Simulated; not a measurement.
# CH6ClGaSi: one molecule under many settings, part 2 of 2

Gaussian basis; the settings change from run to run. The steps go on from the part before.

## Step 6: CCSD(T)/def2-SVPD

This run has charge +1, multiplicity 2, correlated electrons set to outside_noble_gas, 2 DIIS vectors, high accuracy, the search for lower states set to full.

in.yaml reads:

```yaml
crystal:
  periodic: [false, false, false]
  atoms:
    - {symbol: C, position_ang: [-0.936723, 1.572857, -0.768968]}
    - {symbol: Ga, position_ang: [-0.435141, -0.284737, -0.397066]}
    - {symbol: Si, position_ang: [1.255844, -1.210218, 1.048325]}
    - {symbol: Cl, position_ang: [-1.602155, -1.764733, -1.471944]}
    - {symbol: H, position_ang: [-0.084693, 2.113824, -1.188543]}
    - {symbol: H, position_ang: [-1.222112, 2.078123, 0.157094]}
    - {symbol: H, position_ang: [-1.768376, 1.614445, -1.471884]}
    - {symbol: H, position_ang: [1.266356, -2.694447, 1.000345]}
    - {symbol: H, position_ang: [1.012962, -0.772991, 2.451567]}
    - {symbol: H, position_ang: [2.597037, -0.703323, 0.643974]}
basis:
  gaussian: {orbitals: def2-SVPD}
total_charge: 1
magnetization: {spin_polarized: true, initial_magnetization: 1}
hamiltonian: {xc: {name: HF}}
correlation: {method: ccsd_t, electrons: outside_noble_gas, diis_vectors: 2}
accuracy: high
scf: {lower_state_search: full}
```

The run is started by

```bash
$ dft run in.yaml --threads 4 --pin off --events-out ev --progress --plain --max-ram 10444MiB
```

The log of the run, shortened:

```text
Functional definition: HF
  name "HF"
  cite "Fock, Z. Phys. 61, 126 (1930) doi:10.1007/BF01340294"
  parent pbe
[...]
3054 factors; integrals over basis functions are off by at most 6.9e-9 eV
[...]
mean field -73804.64727370 eV, -2712.2707607218 hartree, gradient 2.0e-8 eV, S^2 0.800061; 12 other end points of the search recorded, 0 dependent functions left out
determinant -73804.64727370 eV, -2712.2707607218 hartree, with singles and doubles -73818.52748435 eV, -2712.7808490548 hartree
determinant -73803.43025195 eV, -2712.2260359975 hartree, with singles and doubles -73816.95711733 eV, -2712.7231391314 hartree
determinant -73802.97039432 eV, -2712.2091365412 hartree, with singles and doubles -73816.91351617 eV, -2712.7215368181 hartree
determinant -73801.91616787 eV, -2712.1703944336 hartree, with singles and doubles -73815.75047796 eV, -2712.6787959521 hartree
25 core orbitals not correlated: weight in the atoms' cores, before any rotation towards them, 0.989 or more for the frozen orbitals, at most 0.011 for the correlated occupied ones
reference -73804.64727370 eV, -2712.2707607218 hartree; 12, 11 occupied and 120, 121 virtual orbitals, 3054 factors
second order -12.15792454 eV of doubles, -0.00000000 eV of singles
cycle   1  -13.83469588 eV  change   -4.4e-1 eV  update   2.8e-2
[...]
cycle  37  -13.86928586 eV  change   -1.0e-9 eV  update   2.1e-9
perturbative correction -0.46734109 eV, -0.0171744683 hartree
Total energy: -73818.98390065 eV, -2712.7976220446 hartree
```

Wall time 2.4 min (4 threads of INTEL XEON PLATINUM 8581C at 2.10GHz, shared host); peak memory 4.5 GiB.

⟨S²⟩ 0.800, T1 0.028.

## Step 7: MP2/aug-cc-pVTZ

Options: atoms shaken by 0.15 Å, a point charge of 2.00 e beside it.

in.yaml reads:

```yaml
crystal:
  periodic: [false, false, false]
  atoms:
    - {symbol: C, position_ang: [-0.995453, 1.630361, -0.646955]}
    - {symbol: Ga, position_ang: [-0.563296, -0.450031, -0.351010]}
    - {symbol: Si, position_ang: [1.076759, -1.075426, 0.969035]}
    - {symbol: Cl, position_ang: [-1.612703, -1.971008, -1.580166]}
    - {symbol: H, position_ang: [0.050867, 2.038010, -1.439816]}
    - {symbol: H, position_ang: [-1.392340, 2.263641, 0.315913]}
    - {symbol: H, position_ang: [-2.067731, 1.591739, -1.470988]}
    - {symbol: H, position_ang: [0.825809, -2.669522, 1.073044]}
    - {symbol: H, position_ang: [1.137633, -0.879963, 2.518980]}
    - {symbol: H, position_ang: [2.586824, -0.754227, 0.664719]}
basis:
  gaussian: {orbitals: aug-cc-pVTZ, point_charges: [{charge: 2.00, position_ang: [7.366, -0.390, 0.659]}]}
hamiltonian: {xc: {name: HF}}
correlation: {method: mp2}
```

Launched as before.

The log of the run:

```text
Functional definition: HF
  name "HF"
  cite "Fock, Z. Phys. 61, 126 (1930) doi:10.1007/BF01340294"
  parent pbe
  exchange = exact_x
  correlation = 0
1962 factors; integrals over basis functions are off by at most 1.4e-3 eV
mean field evaluation 1: about -73823.7660 eV, gradient 2.6e1 eV
mean field evaluation 2: about -73823.8643 eV, gradient 2.6e1 eV
mean field evaluation 4: about -73826.3809 eV, gradient 3.4e0 eV
mean field evaluation 8: about -73826.4473 eV, gradient 2.1e-1 eV
mean field -73826.44762893 eV, -2713.0719089998 hartree, gradient 6.7e-6 eV, S^2 0.000000; 0 other end points of the search recorded, 0 dependent functions left out
20 core orbitals not correlated: weight in the atoms' cores, before any rotation towards them, 1.000 or more for the frozen orbitals, at most 0.000 for the correlated occupied ones
reference -73826.44762893 eV, -2713.0719089998 hartree; 17, 17 occupied and 306, 306 virtual orbitals, 1962 factors
second order -18.59811828 eV of doubles, -0.00000000 eV of singles
Total energy: -73845.04574721 eV, -2713.7553772403 hartree
```

Wall time 8.5 s (4 threads of INTEL XEON PLATINUM 8581C at 2.10GHz, shared host); peak memory 1.4 GiB.

## Step 8: PBE/def2-TZVPD

Set apart from the defaults: multiplicity 3, restricted open-shell orbitals, a grid of angular degree 23.

in.yaml reads:

```yaml
crystal:
  periodic: [false, false, false]
  atoms:
    - {symbol: C, position_ang: [-0.936723, 1.572857, -0.768968]}
    - {symbol: Ga, position_ang: [-0.435141, -0.284737, -0.397066]}
    - {symbol: Si, position_ang: [1.255844, -1.210218, 1.048325]}
    - {symbol: Cl, position_ang: [-1.602155, -1.764733, -1.471944]}
    - {symbol: H, position_ang: [-0.084693, 2.113824, -1.188543]}
    - {symbol: H, position_ang: [-1.222112, 2.078123, 0.157094]}
    - {symbol: H, position_ang: [-1.768376, 1.614445, -1.471884]}
    - {symbol: H, position_ang: [1.266356, -2.694447, 1.000345]}
    - {symbol: H, position_ang: [1.012962, -0.772991, 2.451567]}
    - {symbol: H, position_ang: [2.597037, -0.703323, 0.643974]}
basis:
  gaussian: {orbitals: def2-TZVPD, final_grid: {core_spheres: 8, valence_spheres: 7, degree: 23}}
magnetization: {spin_polarized: false, initial_magnetization: 2}
hamiltonian: {xc: {name: PBE}}
```

The command is unchanged.

The log of the run:

```text
Functional definition: PBE
  name "PBE"
  cite "Perdew, Burke & Ernzerhof, Phys. Rev. Lett. 77, 3865 (1996) doi:10.1103/PhysRevLett.77.3865"
  parent pbe
  parameter kappa = 0.804
  parameter beta = 0.06672455060314922
  exchange = pbe_x(kappa = kappa, mu = beta*pi^2/3)
  correlation = pbe_c(beta = beta)
1411 factors; their error is unknown
mean field evaluation 1: about -73881.2543 eV, gradient 7.3e1 eV
mean field evaluation 2: about -73850.0196 eV, gradient 1.1e2 eV
mean field evaluation 4: about -73891.4352 eV, gradient 2.2e1 eV
mean field evaluation 8: about -73893.3041 eV, gradient 7.5e-1 eV
mean field evaluation 16: about -73893.2680 eV, gradient 8.0e-4 eV
mean field evaluation 32: about -73889.7045 eV, gradient 1.1e1 eV
mean field evaluation 64: about -73877.4808 eV, gradient 6.6e1 eV
mean field -73893.26804751 eV, -2715.5275140902 hartree, gradient 3.4e-5 eV, S^2 2.000000; 6 other end points of the search recorded, 0 dependent functions left out
reference -73893.26811862 eV, -2715.5275167031 hartree; 38, 36 occupied and 196, 198 virtual orbitals, 1411 factors
Total energy: -73893.26811862 eV, -2715.5275167031 hartree
```

Run time: 9 s. Hardware: 4 threads of INTEL XEON PLATINUM 8581C at 2.10GHz, shared host; peak memory 0.54 GiB.

## Step 9: CCSD(T)/6-31G

Set apart from the defaults: charge +1, multiplicity 2, restricted open-shell orbitals, atoms shaken by 0.03 Å.

in.yaml reads:

```yaml
crystal:
  periodic: [false, false, false]
  atoms:
    - {symbol: C, position_ang: [-0.904159, 1.574166, -0.757533]}
    - {symbol: Ga, position_ang: [-0.456509, -0.275201, -0.419421]}
    - {symbol: Si, position_ang: [1.248812, -1.268731, 0.968121]}
    - {symbol: Cl, position_ang: [-1.571942, -1.791139, -1.452197]}
    - {symbol: H, position_ang: [-0.070141, 2.085374, -1.199386]}
    - {symbol: H, position_ang: [-1.273195, 2.075509, 0.144439]}
    - {symbol: H, position_ang: [-1.823736, 1.599266, -1.454960]}
    - {symbol: H, position_ang: [1.286156, -2.648750, 1.028234]}
    - {symbol: H, position_ang: [0.978464, -0.767814, 2.412070]}
    - {symbol: H, position_ang: [2.634666, -0.760481, 0.633070]}
basis:
  gaussian: {orbitals: 6-31G}
total_charge: 1
magnetization: {spin_polarized: false, initial_magnetization: 1}
hamiltonian: {xc: {name: HF}}
correlation: {method: ccsd_t}
```

The command is unchanged.

The log of the run, shortened:

```text
Functional definition: HF
  name "HF"
  cite "Fock, Z. Phys. 61, 126 (1930) doi:10.1007/BF01340294"
  parent pbe
[...]
852 factors; integrals over basis functions are off by at most 2.7e-4 eV
[...]
mean field -73805.70824134 eV, -2712.3097505633 hartree, gradient 9.7e-7 eV, S^2 0.750000; 3 other end points of the search recorded, 0 dependent functions left out
[...]
20 core orbitals not correlated: weight in the atoms' cores, before any rotation towards them, 1.000 or more for the frozen orbitals, at most 0.000 for the correlated occupied ones
reference -73805.70824134 eV, -2712.3097505633 hartree; 17, 16 occupied and 39, 40 virtual orbitals, 852 factors
second order -10.84608383 eV of doubles, -0.04173976 eV of singles
cycle   1  -11.03150961 eV  change   -1.4e-1 eV  update   1.2e-1
[...]
cycle  14  -11.68477299 eV  change    1.0e-5 eV  update   1.8e-5
perturbative correction -0.26332058 eV, -0.0096768527 hartree
Total energy: -73817.65633490 eV, -2712.7488349030 hartree
```

It took 7 s on 4 threads of INTEL XEON PLATINUM 8581C at 2.10GHz, shared host; peak memory 0.49 GiB.

T1 0.030.

## Step 10: LC-wPBE/6-31G*

Options: charge -1, multiplicity 2, atoms shaken by 0.03 Å.

in.yaml reads:

```yaml
crystal:
  periodic: [false, false, false]
  atoms:
    - {symbol: C, position_ang: [-0.953875, 1.569499, -0.809040]}
    - {symbol: Ga, position_ang: [-0.455991, -0.257565, -0.381638]}
    - {symbol: Si, position_ang: [1.234925, -1.255502, 1.036663]}
    - {symbol: Cl, position_ang: [-1.603958, -1.752913, -1.468212]}
    - {symbol: H, position_ang: [-0.063202, 2.159634, -1.237512]}
    - {symbol: H, position_ang: [-1.213236, 2.108204, 0.155592]}
    - {symbol: H, position_ang: [-1.737842, 1.554269, -1.454467]}
    - {symbol: H, position_ang: [1.256505, -2.710315, 0.998485]}
    - {symbol: H, position_ang: [1.032659, -0.775830, 2.440967]}
    - {symbol: H, position_ang: [2.606765, -0.686345, 0.672355]}
basis:
  gaussian: {orbitals: "6-31G*"}
total_charge: -1
magnetization: {spin_polarized: true, initial_magnetization: 1}
hamiltonian: {xc: {name: LC-wPBE}}
```

The command is unchanged.

The log of the run, shortened:

```text
Functional definition: LC-wPBE
  name "LC-wPBE"
  cite "Vydrov & Scuseria, J. Chem. Phys. 125, 234109 (2006) doi:10.1063/1.2409292"
  cite "Heyd & Scuseria, J. Chem. Phys. 120, 7274 (2004) doi:10.1063/1.1668634"
  cite "Ernzerhof & Perdew, J. Chem. Phys. 109, 3313 (1998) doi:10.1063/1.476928"
  cite "Perdew, Burke & Ernzerhof, Phys. Rev. Lett. 77, 3865 (1996) doi:10.1103/PhysRevLett.77.3865"
  parent pbe
[...]
1260 factors; their error is unknown
377 factors; integrals over basis functions are off by at most 1.3e-5 eV
[...]
mean field -73892.91585508 eV, -2715.5145712570 hartree, gradient 1.8e-5 eV, S^2 0.758065; 2 other end points of the search recorded, 0 dependent functions left out
reference -73892.91585509 eV, -2715.5145712574 hartree; 38, 37 occupied and 62, 63 virtual orbitals, 1260 factors
Total energy: -73892.91585509 eV, -2715.5145712574 hartree
```

Run time: 2.1 s. Hardware: 4 threads of INTEL XEON PLATINUM 8581C at 2.10GHz, shared host; peak memory 0.49 GiB.

⟨S²⟩ 0.758.

## Step 11: All runs side by side

| level | charge | multiplicity | geometry | functions | energy (eV) | time |
| --- | --- | --- | --- | --- | --- | --- |
| revPBE/aug-pcseg-2 | -1 | 2 | relaxed | 343 | -73909.819 | 51 s |
| HSE06/def2-mTZVP | 1 | 2 | relaxed, point charge | 117 | -73887.274 | 7 s |
| BHLYP/6-31G | 0 | 1 | shaken | 76 | -73900.978 | 1.2 s |
| BLYP/def2-mTZVP | 0 | 1 | relaxed | 117 | -73916.147 | 0.7 s |
| CCSD(T)/def2-SVPD | 1 | 2 | relaxed | 157 | -73818.984 | 2.4 min |
| MP2/aug-cc-pVTZ | 0 | 1 | shaken, point charge | 343 | -73845.046 | 8.5 s |
| PBE/def2-TZVPD | 0 | 3 | relaxed | 234 | -73893.268 | 9 s |
| CCSD(T)/6-31G | 1 | 2 | shaken | 76 | -73817.656 | 7 s |
| LC-wPBE/6-31G* | -1 | 2 | shaken | 100 | -73892.916 | 2.1 s |

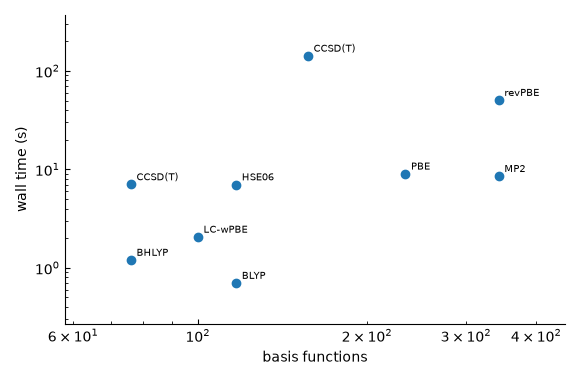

Wall time against the number of basis functions (shared host).

## Step 12: Summary of results

What follows sums up all 2 parts.

| quantity | value |
| --- | --- |
| runs | 9 |
| quickest | BLYP/def2-mTZVP, 0.7 s |
| slowest | CCSD(T)/def2-SVPD, 2.4 min |

**Reading.** The runs differ in state or geometry as well as level, so their energies can't be set against each other. Run time spans a factor of 203, from BLYP/def2-mTZVP to CCSD(T)/def2-SVPD. The jobs differ in tasks and options as well as level. At the PBE0-D4/def2-TZVP geometry and in the same state, runs without warnings or point charges leave forces up to 0.76 eV/Å (BLYP/def2-mTZVP), against 9.6 eV/Å where the atoms were moved.

Hardware for the timed runs behind this: 4 threads of Intel Xeon Platinum 8581C. The machines were shared, and the program was a development build.
